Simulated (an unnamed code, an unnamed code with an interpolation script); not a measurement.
## ThSO (P4/nmm): quasiparticle bands by Wannier interpolation

G0W0 gives levels on a mesh alone; what do the bands of ThSO (P4/nmm) look like between the points?

Program: the unnamed code. Level of theory: LDA, Wannier functions and G0W0, plane waves, PAW. Results are calculated unless marked as measured.

## (1) Starting point

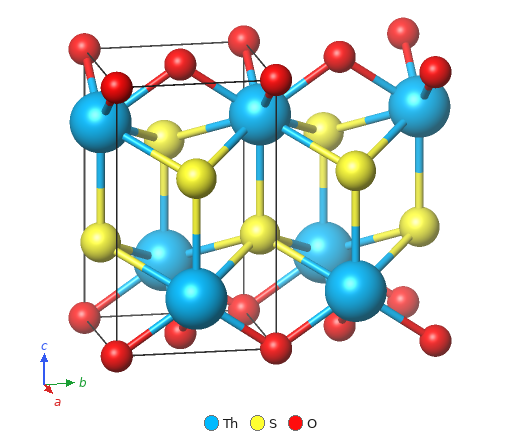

Start, viewed slightly off an axis; thorium blue, sulfur yellow, oxygen red. 1×2×1 cells are drawn. Some periodic images of atoms are drawn too.

Structure file:

```cif
data_structure
_symmetry_space_group_name_H-M 'P 1'
_symmetry_Int_Tables_number 1
_cell_length_a 3.9630
_cell_length_b 3.9630
_cell_length_c 6.7460
_cell_angle_alpha 90.000
_cell_angle_beta 90.000
_cell_angle_gamma 90.000
_cell_volume 105.95
loop_
_atom_site_label
_atom_site_type_symbol
_atom_site_fract_x
_atom_site_fract_y
_atom_site_fract_z
_atom_site_occupancy
Th1 Th 0.00000 0.50000 0.20000 1
Th2 Th 0.50000 0.00000 0.80000 1
S3 S 0.00000 0.50000 0.64700 1
S4 S 0.50000 0.00000 0.35300 1
O5 O 0.00000 0.00000 0.00000 1
O6 O 0.50000 0.50000 0.00000 1
```

The cell and positions come from the Crystallography Open Database and are kept as given unless a step says otherwise. Spin-orbit coupling is left out unless a step names it.

## (2) LDA bands

The cheap functional maps the bands first; the places of the edges decide which points the dearer methods must see.

This step: DFT, LDA, plane waves, PAW; PAW set soft_1.

input.yaml reads:

```yaml
crystal:
  lattice:
    - [3.963, 0.0, 0.0]
    - [0.0, 3.963, 0.0]
    - [0.0, 0.0, 6.746]
  atoms:
    - { symbol: Th, position: [0.0, 0.5, 0.2] }
    - { symbol: Th, position: [0.5, 0.0, 0.8] }
    - { symbol: S, position: [0.0, 0.5, 0.647] }
    - { symbol: S, position: [0.5, 0.0, 0.353] }
    - { symbol: O, position: [0.0, 0.0, 0.0] }
    - { symbol: O, position: [0.5, 0.5, 0.0] }
kpoints:
  mp_grid: { grid: [4, 4, 4] }
  band_path:
    path:
      - [[0.0, 0.0, 0.0], [0.0, 0.5, 0.0], [0.5, 0.5, 0.0], [0.0, 0.0, 0.0], [0.0, 0.0, 0.5], [0.0, 0.5, 0.5], [0.5, 0.5, 0.5], [0.0, 0.0, 0.5]]
      - [[0.0, 0.5, 0.0], [0.0, 0.5, 0.5]]
      - [[0.5, 0.5, 0.0], [0.5, 0.5, 0.5]]
    npoints: 10
hamiltonian:
  xc: lda
  pseudopotentials: { kind: paw, paw: { folder: soft_1 }, xc_functional: pbe }
scf:
  occupations: { method: fermi_dirac, width: 0.02 }
  n_extra_bands: 56
output:
  eigenvalues: true
  fatbands: true
  write_density: true
  write_potential: true
  elf: true
  volumetric_format: npy
```

On the command line:

```bash
> dft run input.yaml --threads 8 --pin off --max-ram 18432MiB --backend cpu --events-out ev --progress --plain --runs-dir out
```

Numbers of over 12 decimals in the logs are rounded to 6 here.

The log of the run:

```text
Th: projections on atomic orbitals take those of the free atom [Xe 4f14 5d10] 5f0 6s2 6p6 6d2 7s2, of charge +0.00 (hamiltonian.pseudopotentials.projection_atoms); the dataset's partial waves leave at most 9.7e-5 of an orbital's norm unspanned inside its sphere
scf.n_extra_bands = 56 over 24 filled bands (N_el = 48.0): the run solves 80 bands
Engine: dft, x86_64-unknown-linux-gnu
Pseudopotentials: kind: paw
Pseudopotential: Th, paw, valence charge 12, recommended cutoff 420 eV (normal), soft_1/Th.paw
Pseudopotential: S, paw, valence charge 6, recommended cutoff 420 eV (normal), soft_1/S.paw
Pseudopotential: O, paw, valence charge 6, recommended cutoff 420 eV (normal), soft_1/O.paw
Functional definition: SPW92
  exchange = slater_x
  correlation = pw_c
Crystal: 6 atoms, lattice volume = 105.948 Å³
Basis set: ecut = 420 eV, 2079 PW (Γ)
Bands: 80, of which v1, the nominal top of the filled ones, is band 24 counted from 1 (23 counted from 0)
Symmetry: 16 space group operations
Space group: P4/nmm (ITA 129), of the structure as read, at distance tolerance 4.7e-5 Å
k-points: 18 of 64
Non-local potential: Th, projectors of the file, l = 0: 3, l = 1: 2, l = 2: 2, l = 3: 3
Non-local potential: S, projectors of the file, l = 0: 2, l = 1: 2, l = 2: 1
Non-local potential: O, projectors of the file, l = 0: 2, l = 1: 2, l = 2: 1
PAW form: soft (Blöchl's): semilocal exchange-correlation on the pseudo side does not see the compensation charge
PAW frozen core: Th, regenerated for the run's functional, and the local potential with it (the file was generated under x = pbe(κ = 0.804, μ = 0.219515), c = pbe(β = 0.066725))
PAW frozen core: S, regenerated for the run's functional, and the local potential with it (the file was generated under x = pbe(κ = 0.804, μ = 0.219515), c = pbe(β = 0.066725))
PAW frozen core: O, regenerated for the run's functional, and the local potential with it (the file was generated under x = pbe(κ = 0.804, μ = 0.219515), c = pbe(β = 0.066725))
PAW one-centre angular grid: Th, 590 points (default); XC on 64 Gauss nodes
PAW one-centre angular grid: S, 110 points (default); XC on 64 Gauss nodes
PAW one-centre angular grid: O, 110 points (default); XC on 64 Gauss nodes
Initial density: superposition of atomic densities (chi_scale 0.1, normalization cell, long waves kept (reshape's long-wave potential 0.11 eV rms))
Initial wavefunctions: pseudopotential atomic-orbital guess
Functional: x = slater, c = lda
SCF iter   1: F=—  HF=-28618.282555 eV  |F-HF|=—  |Δ(HF+E_count)|=         —  Δρ=6.63e-2  dr2=6.91e0  ethr=3.10e-3  ⟨swp⟩=5.6  Hψ=6649  notcnv=0  defer=381
preconditioner: auto → Resta (q_TF=auto, 2.391 Å⁻¹)  ε∞=2.3  [insulator: Δε(μ)=0.720 eV  Ē_g=20.703 eV  σ=0.020 eV  W_gap=1.00  n_scr=20 (ndim 8)  ℏωp=23.9 eV  f_vac=0.000  D(μ)=0.00/eV (n_scr^D=0)  ε∞_Penn≈2.3]
SCF iter   2: F=—  HF=-28617.388462 eV  |F-HF|=—  |Δ(HF+E_count)|=   8.94e-1  Δρ=3.20e-2  dr2=1.77e0  ethr=3.10e-3  ⟨swp⟩=2.0  Hψ=1760  notcnv=0  defer=889
SCF iter   3: F=—  HF=-28617.065282 eV  |F-HF|=—  |Δ(HF+E_count)|=   3.23e-1  Δρ=4.13e-3  dr2=4.99e-2  ethr=3.10e-3  ⟨swp⟩=2.1  Hψ=965  notcnv=0  defer=890
SCF iter   4: F=—  HF=-28617.052031 eV  |F-HF|=—  |Δ(HF+E_count)|=   1.33e-2  Δρ=1.49e-3  dr2=2.93e-3  ethr=1.04e-4  ⟨swp⟩=2.8  Hψ=1774  notcnv=0  defer=886
SCF iter   5: F=—  HF=-28617.051127 eV  |F-HF|=—  |Δ(HF+E_count)|=   9.04e-4  Δρ=3.40e-4  dr2=1.39e-4  ethr=6.10e-6  ⟨swp⟩=2.8  Hψ=1202  notcnv=0  defer=886
SCF iter   6: F=—  HF=-28617.051101 eV  |F-HF|=—  |Δ(HF+E_count)|=   2.63e-5  Δρ=5.22e-5  dr2=3.31e-6  ethr=2.90e-7  ⟨swp⟩=2.6  Hψ=914  notcnv=0  defer=886
SCF iter   7: F=—  HF=-28617.051105 eV  |F-HF|=—  |Δ(HF+E_count)|=   4.00e-6  Δρ=8.74e-6  dr2=6.42e-8  ethr=2.08e-10  ⟨swp⟩=10.9  Hψ=11147  notcnv=0
SCF iter   8: F=-28617.051105 eV  HF=-28617.051105 eV  |F-HF|=6.44e-10  |Δ(HF+E_count)|=   6.78e-9  Δρ=1.14e-6  dr2=1.70e-9  ethr=1.34e-10  ⟨swp⟩=1.0  Hψ=2430  notcnv=0
SCF 1 converged in 8 iterations: F = -28617.051105 eV  dr2 = 1.70e-9
[...]
NSCF: frozen V_eff on 93 k-points
SCF converged after 8 iterations
Free energy (F): -28617.051105 eV
Harris-Foulkes:  -28617.051105 eV  (|F-HF|=6.44e-10)
Internal energy: -28617.051105 eV  (E = F + TS)
E sigma→0 (E₀):  -28617.051105 eV
Fermi energy:    12.605596 eV
--- Per-component energies (eV) ---
  E_band       = 43.432385
  E_kinetic    = 997.170995
  E_local      = -1742.412162  (includes V_loc(G=0)·N_el)
  E_nonlocal   = 482.863464
  E_hartree    = 612.890122
  E_xc         = -1507.665530
  E_vxc        = -712.370744  (∫ρ·V_xc dr)
  E_paw        = -24433.746503  (= ΣΔE_a)
  E_vpaw       = -207.601326  (= ΣTr[D̂ρ^β])
  E_aug_tail   = 0.001566  (compensation charges beyond the density's cutoff)
  E_ewald      = -3027.134862
  E_core_change = 0.981805  (= ΣΔE_core)
  E_smearing   = -0.000000  (= −TS)
  E_closure    = -0.000000  (closes the sum)
  Σ components = -28617.051105   (vs F -28617.051105, Δ=0.00e0)
--- Band table (eV; the first three rows and the last of 18) ---
  k-point 0: bands = [... 20 lower, 10.2533, 12.0110, 12.0110, 12.1882, 13.0230, 14.4321, 15.0681, 15.2756, ... 52 higher]
  k-point 1: bands = [... 20 lower, 10.5141, 11.6343, 11.7874, 11.7874, 13.2303, 14.2324, 15.0868, 15.3261, ... 52 higher]
  k-point 2: bands = [... 20 lower, 10.9035, 10.9035, 11.4188, 11.4188, 13.7067, 13.7615, 15.1136, 15.3300, ... 52 higher]
  k-point 17: bands = [... 20 lower, 10.9943, 10.9943, 11.0614, 11.0614, 15.1164, 15.1164, 15.1679, 15.1679, ... 52 higher]
```

Elapsed: 5.2 s, on 8 threads of AMD EPYC 7B13 (Zen 3), shared host; peak memory 0.9 GiB.

Reading the cycles: dr2 is the Hartree energy of the density residual (eV), the measure of convergence; HF is the Harris–Foulkes estimate of the energy, which meets the free energy F at convergence.

Numbers from this step:

```
filled bands         : 24
gap                  : 0.8349 eV
valence top at       : Γ
conduction bottom at : Γ
least direct gap     : 0.8349 eV
```

The gap is direct, at Γ.

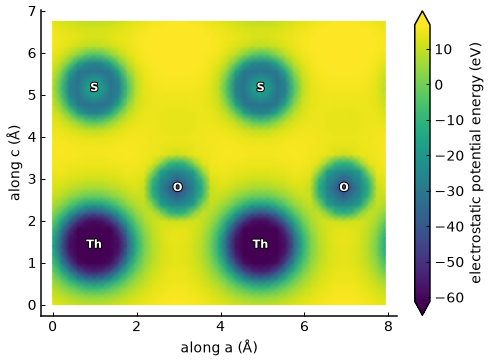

Electrostatic potential energy in the ac plane at fractional y = 0.000, with atoms of Th and S and O within 0.2 Å of it. With pseudopotentials it is smooth inside the atoms' cores, unlike the true potential. The map starts off the cell's origin, so that atoms lie inside it.

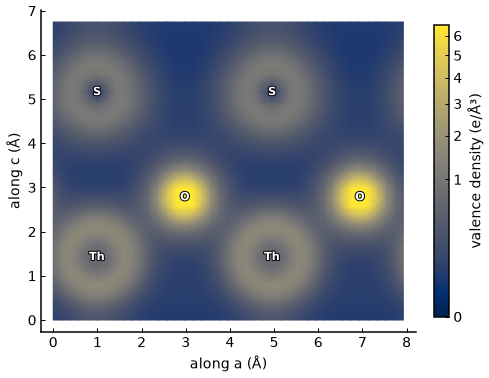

Valence density in the ac plane at fractional y = 0.000, with atoms of Th and S and O within 0.2 Å of it. It is the smooth field of the valence electrons, not physical close to the nuclei. The map starts off the cell's origin, so that atoms lie inside it. The colour scale is stretched toward low values.

## (3) Wannier functions (O:2p S:3p Th:5f) on 8×8×8

Localised functions give a small Hamiltonian that interpolates between mesh points at no cost.

This step: maximally localised Wannier functions, LDA, plane waves, PAW; PAW set soft_1.

input.yaml, the sections that differ from step 2:

```yaml
kpoints:
  mp_grid: { grid: [4, 4, 4] }
scf:
  occupations: { method: fixed }
  n_extra_bands: 56
output:
  wannier:
    kmesh: [8, 8, 8]
    projections:
      - { species: O, l: p, shell: 2 }
      - { species: S, l: p, shell: 3 }
      - { species: Th, l: f, shell: 5 }
    minimise: true
    write_hr: true
    seedname: w
    conv_tol: 1.0e-06
    max_iter: 20000
    stability_check: false
    disentanglement:
      window: [6.35, 19.54]
      frozen_window: [6.35, 15.62]
      conv_tol: 1.0e-08
# crystal, hamiltonian: as in step 2
```

The log of the run:

```text
[...]
Crystal: 6 atoms, lattice volume = 105.948 Å³
Basis set: ecut = 420 eV, 2079 PW (Γ)
Bands: 80, of which v1, the nominal top of the filled ones, is band 24 counted from 1 (23 counted from 0)
Symmetry: 16 space group operations
[...]
k-points: 18 of 64
[...]
SCF iter   1: F=—  HF=-28618.282858 eV  |F-HF|=—  |Δ(HF+E_count)|=         —  Δρ=6.64e-2  dr2=6.92e0  ethr=3.10e-3  ⟨swp⟩=4.2  Hψ=4965  notcnv=0  defer=862
[...]
SCF iter   8: F=-28617.051105 eV  HF=-28617.051105 eV  |F-HF|=4.57e-8  |Δ(HF+E_count)|=   3.99e-7  Δρ=8.12e-6  dr2=7.99e-8  ethr=2.08e-10  ⟨swp⟩=12.9  Hψ=11393  notcnv=0
SCF 1 converged in 8 iterations: F = -28617.051105 eV  dr2 = 7.99e-8
[...]
NSCF: frozen V_eff on 79 k-points
the Wannier pass solved 79 of the 512 points of its mesh, and has the states at the others by symmetry: states obtained by the crystal's operations at points that were solved too leave a residual of 6.28e-13 eV (read by the count's bands and the next), within 6.67e-6 eV
SCF converged after 8 iterations
Free energy (F): -28617.051105 eV
[...]
Internal energy: -28617.051105 eV  (E = F + TS)
E sigma→0 (E₀):  -28617.051105 eV
Fermi energy:    12.188208 eV
[...]
--- Band table (eV; the first three rows and the last of 18) ---
  k-point 0: bands = [... 20 lower, 10.2533, 12.0110, 12.0110, 12.1882, 13.0230, 14.4320, 15.0679, 15.2755, ... 52 higher]
  k-point 1: bands = [... 20 lower, 10.5142, 11.6344, 11.7874, 11.7874, 13.2303, 14.2324, 15.0867, 15.3260, ... 52 higher]
  k-point 2: bands = [... 20 lower, 10.9035, 10.9035, 11.4188, 11.4188, 13.7066, 13.7614, 15.1135, 15.3299, ... 52 higher]
  k-point 17: bands = [... 20 lower, 10.9943, 10.9943, 11.0615, 11.0615, 15.1163, 15.1163, 15.1678, 15.1678, ... 52 higher]
Wannier search: line search 1 of at most 20000: gauge-dependent spread (as the search counts it) 8.7886405 Å², largest recent change 1.2e0 Å² against conv_tol 1.0e-6 Å², 0 stops escaped
[...]
```

Run time: 34 s. Hardware: 8 threads; peak memory 1.9 GiB; 3.1 min of CPU time.

w.win, one line in 2:

```text
! dft wannier90 interface
! states of the run's bands (counted from 1): 1-48
num_wann  = 26
conv_tol = 1e-6
dis_win_min = 6.35
dis_froz_min = 6.35
dis_num_iter = 10000
guiding_centres = true

Ang
                      0.0                    3.963                      0.0
end unit_cell_cart
begin atoms_frac
Th                       0.5                      0.0                      0.8
S                        0.5                      0.0                    0.353
O                        0.5                      0.5                      0.0
```

This step gave:

```
gauge-invariant spread     : 46.23 Å²
diagonal spread            : 0.04890 Å²
off-diagonal spread        : 5.341 Å²
total spread               : 51.62 Å²
least projectability       : 0.3091
localisation steps         : 1071
disentanglement steps      : 305
r.m.s. interpolation error : 5.58e-4 eV
r.m.s. error near the gap  : 7.76e-4 eV
```

Near the gap the model misses directly solved bands by 0.8 meV r.m.s. and by 6 meV at most in the window tested. This tests the starting bands, not the corrections carried with them.

Wannier functions, by row:

| function | x (Å) | y (Å) | z (Å) | spread (Å²) | nearest atom | distance (Å) |
| --- | --- | --- | --- | --- | --- | --- |
| 1 | 0 | 0 | 0 | 1.549 | O5 | 0 |
| 2 | 0 | 0 | -0.154 | 1.588 | O5 | 0.154 |
| 3 | 0 | 0 | 0.154 | 1.588 | O5 | 0.154 |
| 4 | 1.981 | 1.982 | 0 | 1.549 | O6 | 0 |
| 5 | 1.982 | 1.982 | 0.154 | 1.588 | O6 | 0.154 |
| 6 | 1.981 | 1.981 | -0.154 | 1.588 | O6 | 0.154 |
| 7 | 0 | 1.982 | 4.094 | 2.499 | S3 | 0.271 |
| 8 | 0 | 1.982 | 4.534 | 2.49 | S3 | 0.169 |
| 9 | 0 | 1.981 | 4.534 | 2.49 | S3 | 0.169 |
| 10 | 1.981 | 0 | 2.652 | 2.499 | S4 | 0.271 |
| 11 | 1.981 | 0 | 2.212 | 2.49 | S4 | 0.169 |
| 12 | 1.982 | 0 | 2.212 | 2.49 | S4 | 0.169 |
| 13 | 0 | 1.982 | 1.006 | 1.911 | Th1 | 0.343 |
| 14 | 0 | 1.982 | 1.7 | 2.184 | Th1 | 0.351 |
| 15 | 0 | 1.981 | 1.7 | 2.184 | Th1 | 0.351 |
| 16 | 0 | 1.982 | 1.635 | 2.083 | Th1 | 0.286 |
| 17 | 0 | 1.981 | 1.223 | 1.879 | Th1 | 0.126 |
| 18 | 0 | 1.981 | 1.308 | 1.682 | Th1 | 0.041 |
| 19 | 0 | 1.981 | 1.308 | 1.682 | Th1 | 0.041 |
| 20 | 1.981 | 0 | 5.74 | 1.911 | Th2 | 0.343 |
| 21 | 1.982 | 0 | 5.046 | 2.184 | Th2 | 0.351 |
| 22 | 1.982 | 0 | 5.046 | 2.184 | Th2 | 0.351 |
| 23 | 1.981 | 0 | 5.111 | 2.083 | Th2 | 0.286 |
| 24 | 1.982 | 0 | 5.523 | 1.879 | Th2 | 0.126 |
| 25 | 1.982 | 0 | 5.438 | 1.682 | Th2 | 0.041 |
| 26 | 1.981 | 0 | 5.438 | 1.682 | Th2 | 0.041 |

Frozen up to 3.43 eV; above it the model need not follow the bands. Electronic bands along the path, in eV, zero at the valence-band top:

| point | band 21 | band 22 | band 23 | band 24 | band 25 | band 26 | band 27 | band 28 |
| --- | --- | --- | --- | --- | --- | --- | --- | --- |
| Γ | -1.93 | -0.18 | -0.18 | 0.00 | 0.83 | 2.24 | 2.88 | 3.09 |
| X | -2.14 | -2.14 | -1.46 | -1.46 | 2.79 | 2.79 | 3.35 | 3.35 |
| M | -1.95 | -1.95 | -1.26 | -1.26 | 2.74 | 2.74 | 3.30 | 3.30 |
| Γ | -1.93 | -0.18 | -0.18 | 0.00 | 0.83 | 2.24 | 2.88 | 3.09 |
| Z | -1.28 | -1.28 | -0.77 | -0.77 | 1.52 | 1.57 | 2.93 | 3.14 |
| R | -1.94 | -1.94 | -1.21 | -1.21 | 2.78 | 2.78 | 3.28 | 3.28 |
| A | -1.19 | -1.19 | -1.13 | -1.13 | 2.93 | 2.93 | 2.98 | 2.98 |
| Z | -1.28 | -1.28 | -0.77 | -0.77 | 1.52 | 1.57 | 2.93 | 3.14 |
| jump to X | -2.14 | -2.14 | -1.46 | -1.46 | 2.79 | 2.79 | 3.35 | 3.35 |
| R | -1.94 | -1.94 | -1.21 | -1.21 | 2.78 | 2.78 | 3.28 | 3.28 |
| jump to M | -1.95 | -1.95 | -1.26 | -1.26 | 2.74 | 2.74 | 3.30 | 3.30 |
| A | -1.19 | -1.19 | -1.13 | -1.13 | 2.93 | 2.93 | 2.98 | 2.98 |

The same for Kohn-Sham, solved directly:

| point | band 21 | band 22 | band 23 | band 24 | band 25 | band 26 | band 27 | band 28 |
| --- | --- | --- | --- | --- | --- | --- | --- | --- |
| Γ | -1.93 | -0.18 | -0.18 | 0.00 | 0.83 | 2.24 | 2.88 | 3.09 |
| X | -2.14 | -2.14 | -1.46 | -1.46 | 2.79 | 2.79 | 3.35 | 3.35 |
| M | -1.95 | -1.95 | -1.26 | -1.26 | 2.74 | 2.74 | 3.30 | 3.30 |
| Γ | -1.93 | -0.18 | -0.18 | 0.00 | 0.83 | 2.24 | 2.88 | 3.09 |
| Z | -1.28 | -1.28 | -0.77 | -0.77 | 1.52 | 1.57 | 2.93 | 3.14 |
| R | -1.94 | -1.94 | -1.21 | -1.21 | 2.78 | 2.78 | 3.28 | 3.28 |
| A | -1.19 | -1.19 | -1.13 | -1.13 | 2.93 | 2.93 | 2.98 | 2.98 |
| Z | -1.28 | -1.28 | -0.77 | -0.77 | 1.52 | 1.57 | 2.93 | 3.14 |
| X | -2.14 | -2.14 | -1.46 | -1.46 | 2.79 | 2.79 | 3.35 | 3.35 |
| R | -1.94 | -1.94 | -1.21 | -1.21 | 2.78 | 2.78 | 3.28 | 3.28 |
| M | -1.95 | -1.95 | -1.26 | -1.26 | 2.74 | 2.74 | 3.30 | 3.30 |
| A | -1.19 | -1.19 | -1.13 | -1.13 | 2.93 | 2.93 | 2.98 | 2.98 |

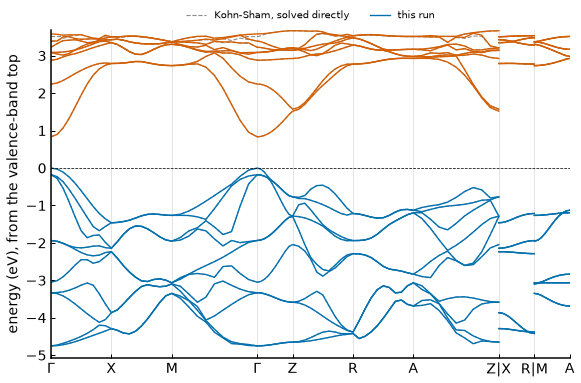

Electronic bands along the path; lines of filled and empty bands in two colours; dashed: Kohn-Sham, solved directly.

(Continued in part 2 of 2.)

[Paths, hosts, dates, memory and timing lines, banners, echoed tables and standing remarks are left out of the program output.]

[Logs are printed without paths, hosts, clocks, repeated set-up lines and the standing remarks that a program may print on its own settings, such as how far it seeks lower states.]

[Runs of the session that timed out or met a known fault of the program may be left out.]

[Hosts, paths, dates, database ids (printed as entryN), source tags and the programs' standing remarks are cut or masked in the printed files.]
